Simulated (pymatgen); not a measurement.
# Simulated neutron powder pattern of Ru₇B₃

Ru₇B₃ is hexagonal, space group P6₃mc (No. 186). What is shown is a simulation from the crystal structure: neutrons of 1.494 Å, from 5° to 55°, kinematic theory, the atoms at rest. Lines under 1 % of the strongest are left out.

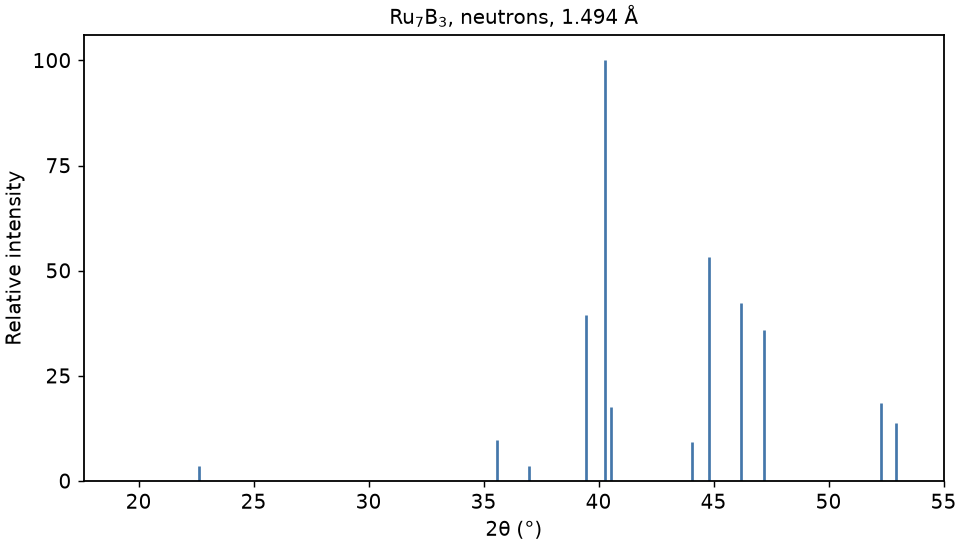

**What d belongs to the highest line, at 2θ = 40.28°?** d = λ / (2 sin θ) = 1.4940 / (2 × sin 20.140°) = 2.170 Å; the planes are (211).

**Where would the line at 46.21° stand with neutrons of 1.15 Å?** The spacing stays at 1.904 Å, so sin θ = 1.15 / (2 × 1.904) = 0.3020 and 2θ = 35.2°.

**(220) stands at 47.18° and (002) at 36.99°. What are a and c of this hexagonal cell?** (220) gives a = d√(4(h² + hk + k²)/3) = 1.867 × 4.000 = 7.47 Å; (002) gives c = 2d = 2 × 2.355 = 4.71 Å.

Cost of the run (pymatgen, neutron powder pattern, B3Ru7): 2.4 s of wall time on 1 thread of Arm Neoverse N1, shared host.
